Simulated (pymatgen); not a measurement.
# Two forms of CrCl₃ told apart by their powder lines

CrCl₃ is shown here in two structures: triclinic P1̄ with a = 5.996 Å, b = 5.996 Å, c = 6.290 Å, α = 98.6°, β = 98.7° and γ = 120.0°, and trigonal R3̄ with a = 5.996 Å and c = 17.885 Å; both cells were computed by DFT. Both X-ray powder patterns were calculated from the crystal structure from 2° to 40° for Cu Kα₁ radiation (1.5406 Å) (kinematic theory, neutral, spherical atoms, B factors of 0.3 to 0.4 Å²). Only the 25 strongest lines are included.

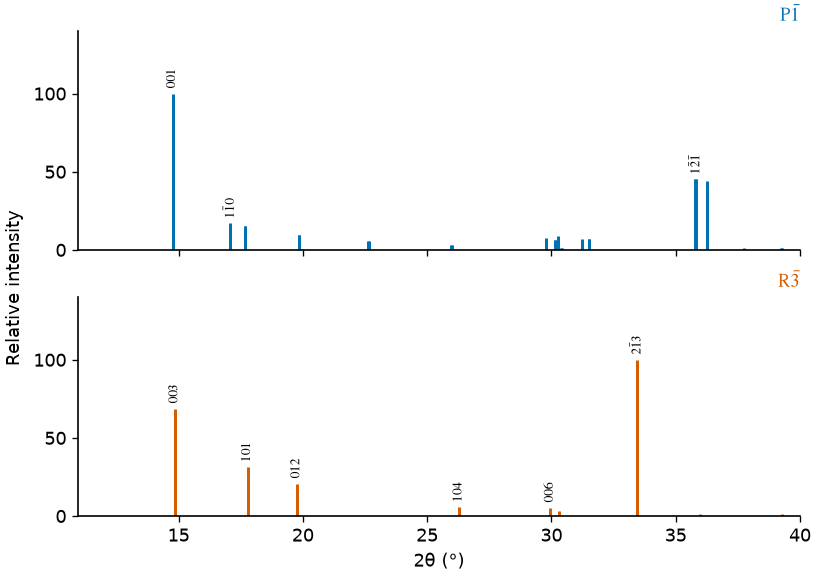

A line at 33.43° (100 %) points to R3̄: P1̄ has none within 0.6° of it. The P1̄ form takes 23.4 Å³ an atom, the R3̄ form 23.2 Å³. The simulation doesn't tell which of the two is stable.

Wall times of the underlying runs (pymatgen, X-ray powder pattern, CrCl3): 2 runs, 1.1 s each, on 1 thread of Arm Neoverse V2, shared host.
